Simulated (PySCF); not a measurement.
# C2H2O (ethenone) at M06-L/aug-cc-pVDZ

What is the vertical ionisation energy of C2H2O (ethenone) at M06-L/aug-cc-pVDZ? Input form: a Python script.

The results are computed with PySCF 2.14.0.

1 further run of the same task is left out (set aside as unsound or not needed).

**The experiment to reproduce.**

From NIST CCCBDB, for the gas: dipole moment 1.42 D.

How close the calculation comes is told below.

## 1. The molecule

C2H2O has 5 atoms, charge 0, and is taken as a singlet. As SMILES, `C=C=O`. Geometry: relaxed at PBE0-D4/def2-TZVP.

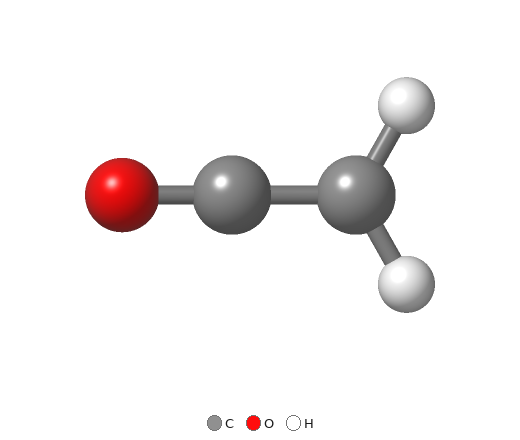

Viewed from a chosen angle; carbon grey, oxygen red, hydrogen white.

## 2. A single-point energy at M06-L/aug-cc-pVDZ

Input file input.py:

```python
from pyscf import gto, dft

mol = gto.Mole()
mol.atom = '''
C       -0.361800       0.279000      -0.270700
C        0.535300      -0.429800       0.362500
O        1.329000      -1.057000       0.922700
H       -1.204100      -0.217300      -0.729100
H       -0.248500       1.351400      -0.326800
'''
mol.verbose = 3
mol.basis = 'aug-cc-pvdz'
mol.max_memory = 1860
mol.build()

myscf = dft.RKS(mol, xc='m06-l')
myscf.conv_tol = 1e-10
myscf.grids.level = 5
myscf.kernel()
if not myscf.converged:
    myscf = myscf.newton().run(myscf.mo_coeff, myscf.mo_occ)

etot = myscf.e_tot
print('Final energy', etot)
```

Command:

```
$ OMP_NUM_THREADS=1 python input.py
```

Output:

```text
converged SCF energy = -152.605996836431
Final energy -152.60599683643073
```

Run time: 20 s. Hardware: 1 thread of Arm Neoverse V2, shared host; peak memory 0.47 GiB.

## 3. The doublet cation

Input file job.py:

```python
from pyscf import gto, dft

mol = gto.M(
    atom='''
C       -0.361800       0.279000      -0.270700
C        0.535300      -0.429800       0.362500
O        1.329000      -1.057000       0.922700
H       -1.204100      -0.217300      -0.729100
H       -0.248500       1.351400      -0.326800
''',
    charge=1,
    spin=1,
    basis='aug-cc-pvdz',
    verbose=4,
    max_memory=1860,
)

ks = dft.UKS(mol)
ks.xc = 'm06-l'
ks.grids.level = 5
ks.conv_tol = 1e-10
ks.kernel()
if not ks.converged:
    ks = ks.newton().run(ks.mo_coeff, ks.mo_occ)

etot = ks.e_tot
print(f'total energy: {etot:.8f} hartree')
```

Command:

```
$ OMP_NUM_THREADS=1 python job.py
```

Output:

```text
PySCF version 2.14.0

[... 107 lines left out ...]
converged SCF energy = -152.250759103529  <S^2> = 0.75769618  2S+1 = 2.0076814
total energy: -152.25075910 hartree
```

It took 50 s on 1 thread of Arm Neoverse V2, shared host; peak memory 0.49 GiB.

## 4. Summary of results

At M06-L/aug-cc-pVDZ:

| quantity | value |
| --- | --- |
| singlet C2H2O: total energy | -152.60600 Eh |
| singlet C2H2O: dipole moment | 1.40 D |
| singlet C2H2O: HOMO energy | -6.06 eV |
| singlet C2H2O: LUMO energy | -1.77 eV |
| singlet C2H2O: HOMO–LUMO gap | 4.29 eV |
| doublet cation: total energy | -152.25076 Eh |
| doublet cation: HOMO energy (highest over α and β) | -15.53 eV |
| doublet cation: LUMO energy (lowest over α and β) | -13.05 eV |
| doublet cation: ⟨S²⟩ | 0.758 |
| vertical ionisation energy (to the doublet cation) | 9.667 eV |

What this shows: The vertical ionisation energy comes to 9.67 eV (933 kJ/mol). The negative HOMO energy of the first species, 6.06 eV, lies 3.60 eV below that difference. Mulliken charges (singlet C2H2O) run from -0.26 on O3 to +0.74 on C1; in a basis this large or diffuse they mean little. At M06-L/aug-cc-pVDZ: Experiment gives 1.42 D for the dipole moment (NIST CCCBDB), so the computed value is 0.02 D (1.2 %) too low.
